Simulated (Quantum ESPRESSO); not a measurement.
# Angle-resolved view of monolayer SnO, part 4 of 6

Wanted: the bands by layer, the work function or ionisation potential, and valence spectra of monolayer SnO.

Quantum ESPRESSO 7.5; DFT, PBEsol, plane waves, ultrasoft GBRV pseudopotentials, scalar-relativistic (the session's first sound run).

So far, gap on the k-mesh (eV): step 2 (relaxing the atoms) 2.54; step 3 (self-consistent run) 2.58.

### Step 5. Projected DOS and spectra (continued)

Shapes are the site's partial DOS without matrix elements, which overweights lines from ligand s bands. Emission peaks, by row:

```tsv
line	energy (eV)	height (%)
O K	-7.033	49.02
O K	-4.133	91.65
O K	-2.483	100
O K	-0.6833	80.74
O K, E along x	-7.033	49.14
O K, E along x	-4.783	82.88
O K, E along x	-2.383	113.1
O K, E along x	-0.8333	89.66
O K, E along y	-7.033	49.5
O K, E along y	-4.783	82.47
O K, E along y	-2.383	102.1
O K, E along y	-0.8333	109.8
O K, E along z	-7.033	48.34
O K, E along z	-4.033	135.5
O K, E along z	-0.1833	108.8
```

The spectra weight each projected shell by its atomic cross section (Dirac–Hartree–Slater) and angular factor, for unpolarised light with the analyser at 90° from the beam. Broadening, on top of any smearing of the DOS itself: a Gaussian of 0.15 eV and a Lorentzian of 0.1 eV plus 0.05 times the binding energy (full widths). Each atom is damped by exp[−depth/(λ cos θ)], θ = 45° from the normal, λ from the universal curve. Curves are cut 10 eV under the photon energy, above any shell that the free atom's threshold puts out of reach, or at the lower edge of the window: 11.2 eV at 21.2 eV, 21 eV at 40.8 eV, 21 eV at 60 eV, 21 eV at 1486.7 eV and 21 eV at 5950 eV. Dipole terms alone, which is rough above 3 keV; no background, satellites or final-state effects.

How the area divides among the shells (%):

```tsv
shell	21.2 eV	40.8 eV	60 eV	1486.7 eV	5950 eV
Sn 4d	0.0	47.1	84.3	88.5	71.4
Sn 5s	0.1	0.6	0.3	3.5	16.4
Sn 5p	7.3	0.8	0.1	1.8	5.3
O 2s	0.0	4.6	2.2	5.3	6.7
O 2p	92.7	47.0	13.1	0.8	0.2
```

### Step 6. Bands by layer

The bands are solved at chosen points on the fixed potential, and their plane-wave coefficients give each state's share by layer.

bands.in reads:

```
&control
  calculation = 'bands'
  prefix = 'pes'
  outdir = './tmp'
  pseudo_dir = './pp'
  verbosity = 'high'
/
&system
  ibrav = 0
  nat = 4
  ntyp = 2
  ecutwfc = 40.0
  ecutrho = 200.0
  occupations = 'smearing'
  nbnd = 28
  smearing = 'fd'
  degauss = 0.00147
/
&electrons
  conv_thr = 2.4e-08
  mixing_beta = 0.3
  electron_maxstep = 120
  mixing_mode = 'local-TF'
  diago_full_acc = .true.
/
ATOMIC_SPECIES
Sn 118.7100 sn_pbesol_v1.4.uspp.F.UPF
O 15.9990 o_pbesol_v1.2.uspp.F.UPF
CELL_PARAMETERS angstrom
 3.798631380 -0.000000000 0.000000000
 0.507971980 3.764512080 0.000000000
 0.000000000 0.000000000 17.735521240
ATOMIC_POSITIONS crystal
Sn 0.014752290 0.014752470 0.567133530
O 1.014858450 0.514603790 0.500915560
O 0.514603860 1.014858450 0.500915540
Sn 0.514785400 0.514785300 0.434797320
K_POINTS crystal
46
 0.50000000 0.00000000 0.00000000 1
 0.45833333 0.00000000 0.00000000 1
 0.41666667 0.00000000 0.00000000 1
 0.37500000 0.00000000 0.00000000 1
 0.33333333 0.00000000 0.00000000 1
 0.29166667 0.00000000 0.00000000 1
 ! [... 38 more points ...]
 0.05555556 -0.05555556 0.00000000 1
 0.02777778 -0.02777778 0.00000000 1
```

Launch:

```bash
> OMP_NUM_THREADS=1 mpirun -n 4 pw.x -nk 4 -in bands.in > bands.out
```

The log of the run:

```text
[banner, memory and clock lines left out]
Program PWSCF v.7.5 starts

          URL

     Atomic positions and unit cell read from directory:
     ./tmp/pes.save/

     G-vector sticks info

     bravais-lattice index     =            0
     lattice parameter (alat)  =       7.1784  a.u.
     unit-cell volume          =    1711.4980 (a.u.)^3
     number of atoms/cell      =            4
     number of atomic types    =            2
     number of electrons       =        40.00
     number of Kohn-Sham states=           28
     kinetic-energy cutoff     =      40.0000  Ry
     charge density cutoff     =     200.0000  Ry
     Exchange-correlation= SLA  PW   PSX  PSC
                           (   1   4  10   8   0   0   0)

     celldm(1)=   7.178373  celldm(2)=   0.000000  celldm(3)=   0.000000
     celldm(4)=   0.000000  celldm(5)=   0.000000  celldm(6)=   0.000000

     crystal axes: (cart. coord. in units of alat)
               a(1) = (   1.000000  -0.000000   0.000000 )
               a(2) = (   0.133725   0.991018   0.000000 )
               a(3) = (   0.000000   0.000000   4.668924 )

     reciprocal axes: (cart. coord. in units 2 pi/alat)
               b(1) = (  1.000000 -0.134937  0.000000 )
               b(2) = (  0.000000  1.009063 -0.000000 )
               b(3) = ( -0.000000  0.000000  0.214182 )

     PseudoPot. # 1 for Sn read from file:
     ./pp/sn_pbesol_v1.4.uspp.F.UPF
     Pseudo is Ultrasoft + core correction, Zval = 14.0
     Generated by new atomic code, or converted to UPF format
     Using radial grid of  891 points,  6 beta functions with:
                l(1) =   0
                l(2) =   0
                l(3) =   1
                l(4) =   1
                l(5) =   2
                l(6) =   2
     Q(r) pseudized with  8 coefficients,  rinner =    1.350   1.350   1.350
                                                       1.350   1.350

     PseudoPot. # 2 for O  read from file:
     ./pp/o_pbesol_v1.2.uspp.F.UPF
     Pseudo is Ultrasoft + core correction, Zval =  6.0
     Generated by new atomic code, or converted to UPF format
     Using radial grid of  737 points,  5 beta functions with:
                l(1) =   0
                l(2) =   0
                l(3) =   1
                l(4) =   1
                l(5) =   2
     Q(r) pseudized with  8 coefficients,  rinner =    0.900   0.900   0.900
                                                       0.900   0.900

     atomic species   valence    mass     pseudopotential
     Sn               14.00   118.71000     Sn( 1.00)
     O                 6.00    15.99900     O ( 1.00)

     No symmetry found

                                    s                        frac. trans.

      isym =  1     identity

 cryst.   s( 1) = (     1          0          0      )
                  (     0          1          0      )
                  (     0          0          1      )

 cart.    s( 1) = (  1.0000000  0.0000000  0.0000000 )
                  (  0.0000000  1.0000000  0.0000000 )
                  (  0.0000000  0.0000000  1.0000000 )

   Cartesian axes

     site n.     atom                  positions (alat units)
         1        Sn     tau(   1) = (   0.0167251   0.0146200   2.6479034  )
         2        O      tau(   2) = (   1.0836738   0.5099816   2.3387367  )
         3        O      tau(   3) = (   0.6503158   1.0057430   2.3387366  )
         4        Sn     tau(   4) = (   0.5836251   0.5101615   2.0300356  )

   Crystallographic axes

     site n.     atom                  positions (cryst. coord.)
         1        Sn     tau(   1) = (  0.0147523  0.0147525  0.5671335  )
         2        O      tau(   2) = (  1.0148584  0.5146038  0.5009156  )
         3        O      tau(   3) = (  0.5146039  1.0148584  0.5009155  )
         4        Sn     tau(   4) = (  0.5147854  0.5147853  0.4347973  )

     number of k points=    46  Fermi-Dirac smearing, width (Ry)=  0.0015
                       cart. coord. in units 2pi/alat
        k(    1) = (   0.5000000  -0.0674685   0.0000000), wk =   0.0434783
        k(    2) = (   0.4583333  -0.0618461   0.0000000), wk =   0.0434783
        k(    3) = (   0.4166667  -0.0562238   0.0000000), wk =   0.0434783
        k(    4) = (   0.3750000  -0.0506014   0.0000000), wk =   0.0434783
        k(    5) = (   0.3333333  -0.0449790   0.0000000), wk =   0.0434783
        k(    6) = (   0.2916667  -0.0393566   0.0000000), wk =   0.0434783
        k(    7) = (   0.2500000  -0.0337343   0.0000000), wk =   0.0434783
        k(    8) = (   0.2083333  -0.0281119   0.0000000), wk =   0.0434783
        k(    9) = (   0.1666667  -0.0224895   0.0000000), wk =   0.0434783
        k(   10) = (   0.1250000  -0.0168671   0.0000000), wk =   0.0434783
        k(   11) = (   0.0833333  -0.0112447   0.0000000), wk =   0.0434783
        k(   12) = (   0.0416667  -0.0056224   0.0000000), wk =   0.0434783
        k(   13) = (   0.0000000   0.0000000   0.0000000), wk =   0.0434783
        k(   14) = (   0.0312500   0.0273165   0.0000000), wk =   0.0434783
        k(   15) = (   0.0625000   0.0546329   0.0000000), wk =   0.0434783
        k(   16) = (   0.0937500   0.0819494   0.0000000), wk =   0.0434783
[...]
cryst. coord.
[...]
k(   39) = (   0.2222222  -0.2222222   0.0000000), wk =   0.0434783
        k(   40) = (   0.1944444  -0.1944444   0.0000000), wk =   0.0434783
        k(   41) = (   0.1666667  -0.1666667   0.0000000), wk =   0.0434783
        k(   42) = (   0.1388889  -0.1388889   0.0000000), wk =   0.0434783
        k(   43) = (   0.1111111  -0.1111111   0.0000000), wk =   0.0434783
        k(   44) = (   0.0833333  -0.0833333   0.0000000), wk =   0.0434783
        k(   45) = (   0.0555556  -0.0555556   0.0000000), wk =   0.0434783
        k(   46) = (   0.0277778  -0.0277778   0.0000000), wk =   0.0434783

     Dense  grid:    81699 G-vectors     FFT dimensions: (  36,  36, 160)

     Smooth grid:    58509 G-vectors     FFT dimensions: (  30,  30, 135)

     Dynamical RAM for                 wfc:       3.12 MB

     Dynamical RAM for     wfc (w. buffer):       3.12 MB

     Dynamical RAM for           str. fact:       2.49 MB

     Dynamical RAM for           local pot:       0.00 MB

     Dynamical RAM for          nlocal pot:       6.92 MB

     Dynamical RAM for                qrad:       2.27 MB

     Dynamical RAM for          rho,v,vnew:       8.49 MB

     Dynamical RAM for           G-vectors:       5.12 MB

     Dynamical RAM for          h,s,v(r/c):       0.14 MB

     Dynamical RAM for          <psi|beta>:       0.03 MB

     Dynamical RAM for                 psi:       6.25 MB

     Dynamical RAM for                hpsi:       6.25 MB

     Dynamical RAM for                spsi:       6.25 MB

     Dynamical RAM for      wfcinit/wfcrot:       6.27 MB

     Dynamical RAM for           addusdens:      59.52 MB

     The potential is recalculated from file :
     ./tmp/pes.save/charge-density

     negative rho (up, down):  2.253E-04 0.000E+00
     Starting wfcs are   26 randomized atomic wfcs +    2 random wfcs

     Band Structure Calculation
     Davidson diagonalization with overlap

     Computing kpt #:     1  of    12 on this pool

     Computing kpt #:     2  of    12 on this pool

     Computing kpt #:     3  of    12 on this pool

     Computing kpt #:     4  of    12 on this pool

     Computing kpt #:     5  of    12 on this pool

     Computing kpt #:     6  of    12 on this pool

     Computing kpt #:     7  of    12 on this pool

     Computing kpt #:     8  of    12 on this pool

     Computing kpt #:     9  of    12 on this pool

     Computing kpt #:    10  of    12 on this pool

     Computing kpt #:    11  of    12 on this pool

     Computing kpt #:    12  of    12 on this pool

     ethr =  6.00E-11,  avg # of iterations = 50.7

     End of band structure calculation

          k = 0.5000-0.0675 0.0000 (  7308 PWs)   bands (ev):

   -22.0113 -22.0106 -21.7102 -21.7097 -21.6786 -21.6754 -21.6179 -21.6164
   -21.5833 -21.5778 -18.7850 -18.7818  -7.7326  -7.7279  -5.4505  -5.4488
    -4.8003  -4.7955  -2.0865  -2.0775   1.5644   1.5758   4.2552   4.2629
     5.5359   5.5465   6.1161   6.1201

          k = 0.4583-0.0618 0.0000 (  7328 PWs)   bands (ev):

   -22.0302 -21.9882 -21.7131 -21.7066 -21.6789 -21.6754 -21.6194 -21.6153
   -21.5843 -21.5779 -18.9647 -18.6054  -7.9094  -7.5273  -5.6442  -5.2411
    -5.0235  -4.5727  -2.2644  -1.9166   1.5629   1.6447   4.1189   4.2832
     5.4406   5.5816   5.7872   6.0952

          k = 0.4167-0.0562 0.0000 (  7311 PWs)   bands (ev):

   -22.0461 -21.9616 -21.7162 -21.7029 -21.6797 -21.6758 -21.6218 -21.6140
   -21.5870 -21.5786 -19.1462 -18.4337  -8.0639  -7.3026  -5.8200  -5.2432
    -5.0241  -4.3566  -2.4477  -1.7804   1.6184   1.7882   3.8888   4.1957
     5.3059   5.4484   5.5076   5.9906

          k = 0.3750-0.0506 0.0000 (  7314 PWs)   bands (ev):

   -22.0593 -21.9312 -21.7193 -21.6990 -21.6804 -21.6771 -21.6248 -21.6128
   -21.5907 -21.5800 -19.3251 -18.2712  -8.1941  -7.0598  -5.9728  -5.4521
    -4.8047  -4.1624  -2.6121  -1.6797   1.7304   1.9942   3.6021   4.0329
     5.1013   5.1800   5.3136   5.9710

          k = 0.3333-0.0450 0.0000 (  7322 PWs)   bands (ev):

   -22.0702 -21.8973 -21.7226 -21.6946 -21.6814 -21.6788 -21.6282 -21.6119
   -21.5948 -21.5820 -19.4983 -18.1206  -8.3016  -6.8037  -6.0998  -5.6459
    -4.5893  -4.0093  -2.7336  -1.6143   1.8942   2.2366   3.2851   3.8492
     4.8081   5.0166   5.0663   5.9812

          k = 0.2917-0.0394 0.0000 (  7316 PWs)   bands (ev):

   -22.0791 -21.8603 -21.7259 -21.6900 -21.6848 -21.6790 -21.6322 -21.6109
[...]
4.5339   4.8104   4.8642   5.9010

          k = 0.2500-0.0337 0.0000 (  7321 PWs)   bands (ev):

[...]
4.2900   4.5704   4.7231   5.6582

          k = 0.2083-0.0281 0.0000 (  7316 PWs)   bands (ev):

[...]
4.1062   4.3615   4.5999   5.4433

          k = 0.1667-0.0225 0.0000 (  7316 PWs)   bands (ev):

[...]
4.1815   4.5025   4.5363   5.2606

          k = 0.1250-0.0169 0.0000 (  7318 PWs)   bands (ev):

[...]
4.0467   4.4418   4.9913   5.1119

          k = 0.0833-0.0112 0.0000 (  7308 PWs)   bands (ev):

[...]
3.9501   4.4323   4.9969   5.3966

          k = 0.0417-0.0056 0.0000 (  7307 PWs)   bands (ev):

[...]
3.8922   4.4754   4.9159   5.6463

          k = 0.0000 0.0000 0.0000 (  7313 PWs)   bands (ev):

[...]
3.8729   4.5101   4.8825   5.7162

          k = 0.0312 0.0273 0.0000 (  7313 PWs)   bands (ev):

[...]
3.8913   4.4239   4.9186   5.6426

          k = 0.0625 0.0546 0.0000 (  7335 PWs)   bands (ev):

[...]
3.9465   4.2158   5.0016   5.4426

          k = 0.0938 0.0819 0.0000 (  7321 PWs)   bands (ev):

[...]
3.9679   4.0393   5.1172   5.1589

          k = 0.1250 0.1093 0.0000 (  7319 PWs)   bands (ev):

[...]
k = 0.1562 0.1366 0.0000 (  7321 PWs)   bands (ev):

[...]
k = 0.1875 0.1639 0.0000 (  7337 PWs)   bands (ev):

[...]
k = 0.2188 0.1912 0.0000 (  7317 PWs)   bands (ev):

[...]
k = 0.2500 0.2185 0.0000 (  7327 PWs)   bands (ev):

[...]
k = 0.2812 0.2458 0.0000 (  7295 PWs)   bands (ev):

[...]
k = 0.3125 0.2732 0.0000 (  7291 PWs)   bands (ev):

[...]
k = 0.3438 0.3005 0.0000 (  7297 PWs)   bands (ev):

[...]
k = 0.3750 0.3278 0.0000 (  7325 PWs)   bands (ev):

[...]
k = 0.4062 0.3551 0.0000 (  7329 PWs)   bands (ev):

[...]
k = 0.4375 0.3824 0.0000 (  7333 PWs)   bands (ev):

[...]
k = 0.4688 0.4097 0.0000 (  7328 PWs)   bands (ev):

[...]
k = 0.5000 0.4371 0.0000 (  7304 PWs)   bands (ev):

[...]
k = 0.4722-0.5402 0.0000 (  7322 PWs)   bands (ev):

[...]
k = 0.4444-0.5084 0.0000 (  7316 PWs)   bands (ev):

[...]
k = 0.4167-0.4767 0.0000 (  7308 PWs)   bands (ev):

[...]
k = 0.3889-0.4449 0.0000 (  7326 PWs)   bands (ev):

[...]
k = 0.2222-0.2542 0.0000 (  7305 PWs)   bands (ev):

[...]
4.1856   4.6456   4.8029   5.1798

          k = 0.1944-0.2224 0.0000 (  7301 PWs)   bands (ev):

[...]
4.2712   4.5240   4.6204   4.8936

          k = 0.1667-0.1907 0.0000 (  7295 PWs)   bands (ev):

[...]
4.3441   4.3887   4.5725   4.7625

          k = 0.1389-0.1589 0.0000 (  7295 PWs)   bands (ev):

[...]
4.3714   4.4049   4.7863   4.8998

          k = 0.1111-0.1271 0.0000 (  7303 PWs)   bands (ev):

[...]
4.1919   4.4497   5.1023   5.1908

          k = 0.0833-0.0953 0.0000 (  7309 PWs)   bands (ev):

[...]
-21.6027 -21.5998 -20.1855 -17.6177  -8.6067  -6.3949  -6.2560  -5.3880
    -4.1837  -3.6979  -2.6106  -1.5758   1.6788   1.9565   3.1328   3.7727
     4.0518   4.4800   5.1108   5.3209

          k = 0.0556-0.0636 0.0000 (  7313 PWs)   bands (ev):

   -22.1065 -21.7382 -21.7262 -21.6832 -21.6681 -21.6556 -21.6385 -21.6111
   -21.6037 -21.6008 -20.2604 -17.5666  -8.6180  -6.3992  -6.3102  -5.3523
    -4.1516  -3.6659  -2.4405  -1.5986   1.5135   1.7733   3.4341   3.6895
     3.9522   4.4982   4.9946   5.5204

          k = 0.0278-0.0318 0.0000 (  7313 PWs)   bands (ev):

   -22.1071 -21.7400 -21.7273 -21.6829 -21.6693 -21.6547 -21.6202 -21.6113
   -21.6044 -21.6020 -20.3073 -17.5349  -8.6274  -6.4866  -6.2518  -5.3363
    -4.1388  -3.6383  -2.3208  -1.6132   1.4044   1.6550   3.5697   3.7311
     3.8927   4.5074   4.9137   5.6636

     XML data file, pseudopotentials, collected wavefunctions

                                        0.00s GPU  (     760 calls)
```

It took 35 s on 4 MPI ranks of Arm Neoverse V2, shared host; 2.3 min of CPU time.

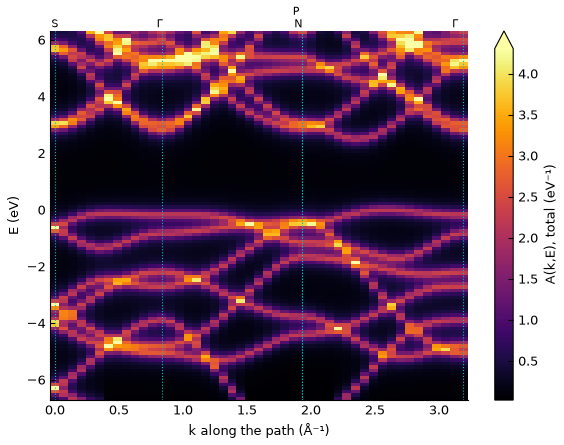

A(k,E), total over k along the path and E. Zero: valence-band maximum.

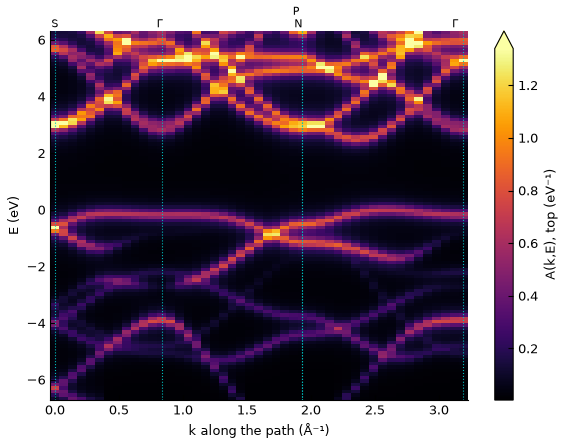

A(k,E), top over k along the path and E. Zero: valence-band maximum.

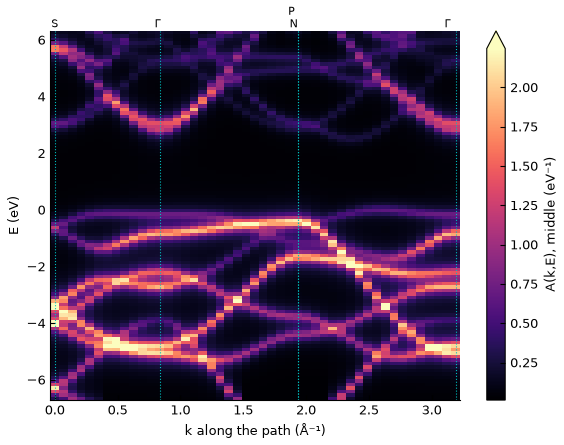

A(k,E), middle over k along the path and E. Zero: valence-band maximum.

Peaks of A(k,E) at the labelled points: for each region the eleven nearest the zero at most, each over 6 % of that point's highest, and the highest may be left out; weight and spread sum the levels within three half widths or 0.3 eV, so near peaks share levels. Peaks of the spectral function, the first 40 of 104 rows:

```tsv
point	weight on	E (eV)	A (1/eV)	weight near the peak	rms spread of levels (eV)
S	total	-6.3	4.274	2	0.002
S	total	-4.02	4.48	2	0.001
S	total	-3.36	4.481	2	0.002
S	total	-0.64	4.266	2	0.004
S	total	3	4.265	2	0.006
S	total	5.7	4.311	2	0.004
S	top	-6.3	0.726	0.34	0.002
S	top	-4.02	0.519	0.237	0.001
S	top	-3.36	0.223	0.09	0.002
S	top	-0.66	1.424	0.671	0.002
S	top	3	1.653	0.775	0.002
S	top	5.7	0.988	0.454	0.002
S	middle	-6.3	2.159	1.009	0.002
S	middle	-4.02	2.647	1.163	0.001
S	middle	-3.36	3.56	1.616	0.002
S	middle	-0.64	1.197	0.557	0.004
S	middle	3	0.715	0.332	0.006
S	middle	5.7	1.895	0.889	0.004
Γ	total	-5.06	2.657	2	0.142
Γ	total	-4.82	2.677	2	0.142
Γ	total	-3.9	2.275	1	0
Γ	total	-2.7	2.372	1	0
Γ	total	-2.2	2.366	1	0
Γ	total	-0.84	2.29	1	0
Γ	total	-0.18	2.269	1	0
Γ	total	2.82	2.775	2	0.124
Γ	total	3.02	2.778	2	0.124
Γ	total	5.26	4.708	3	0.131
Γ	total	5.94	2.684	2	0.186
Γ	top	-5.06	0.142	0.102	0.142
Γ	top	-4.8	0.163	0.102	0.142
Γ	top	-3.9	0.818	0.381	0
Γ	top	-2.7	0.091	0.029	0
Γ	top	-2.2	0.16	0.067	0
Γ	top	-0.18	0.652	0.303	0
Γ	top	2.82	0.608	0.399	0.122
Γ	top	5.26	1.343	0.706	0.093
Γ	top	5.94	0.932	0.607	0.181
Γ	top	6.3	0.637	0.607	0.181
Γ	middle	-5.06	2.083	1.576	0.142
```

States with weight above 0.08 nearest the zero at S of the zone, within the window kept, -6.9 to 6.3 eV (levels that the program groups as degenerate share a row):

```tsv
E (eV)	weight, total	weight, top	weight, middle
-4.01	1.00	0.14	0.58
-4.01	1.00	0.09	0.58
-3.36	1.00	0.03	0.81
-3.36	1.00	0.06	0.81
-0.65	1.00	0.62	0.28
-0.64	1.00	0.05	0.28
3.00	1.00	0.75	0.17
3.02	1.00	0.03	0.17
5.70	1.00	0.41	0.44
5.70	1.00	0.04	0.45
```

States with weight above 0.08 nearest the zero at Γ of the zone, within the window kept, -6.9 to 6.3 eV (levels that the program groups as degenerate share a row):

```tsv
E (eV)	weight, total	weight, top	weight, middle
-5.08	1.00	0.05	0.80
-4.79	1.00	0.06	0.78
-3.89	1.00	0.38	0.18
-2.70	1.00	0.03	0.86
-2.19	1.00	0.07	0.62
-0.84	1.00	0.02	0.89
-0.18	1.00	0.30	0.30
2.81	1.00	0.24	0.43
3.05	1.00	0.16	0.53
5.01	1.00	0.09	0.04
```

States with weight above 0.08 nearest the zero at N of the zone, within the window kept, -6.9 to 6.3 eV (levels that the program groups as degenerate share a row):

```tsv
E (eV)	weight, total	weight, top	weight, middle
-4.41	1.00	0.15	0.45
-3.77	1.00	0.14	0.47
-1.67	1.00	0.01	0.92
-1.16	1.00	0.38	0.18
-0.51	1.00	0.39	0.18
-0.41	1.00	0.01	0.93
2.87	1.00	0.42	0.11
3.08	1.00	0.37	0.17
4.96	1.00	0.40	0.16
5.38	1.00	0.39	0.16
```

States with weight above 0.08 nearest the zero at P of the zone, within the window kept, -6.9 to 6.3 eV (levels that the program groups as degenerate share a row):

```tsv
E (eV)	weight, total	weight, top	weight, middle
-4.41	1.00	0.15	0.45
-3.77	1.00	0.14	0.47
-1.67	1.00	0.01	0.92
-1.16	1.00	0.38	0.18
-0.51	1.00	0.39	0.18
-0.41	1.00	0.01	0.93
2.87	1.00	0.42	0.11
3.08	1.00	0.37	0.17
4.96	1.00	0.40	0.16
5.38	1.00	0.39	0.16
```

(Part 4 of 6 ends here.)

[Logs are printed without paths, hosts, clocks, repeated set-up lines and the standing remarks that a program may print on its own settings, such as how far it seeks lower states.]

[Hosts, paths, dates, database ids (printed as entryN), source tags and the programs' standing remarks are cut or masked in the printed files.]

[Maps of the electrostatic potential energy from the unnamed code leave out the sawtooth potential of an applied field or a dipole correction, so their vacuum need not be flat; work functions include it.]
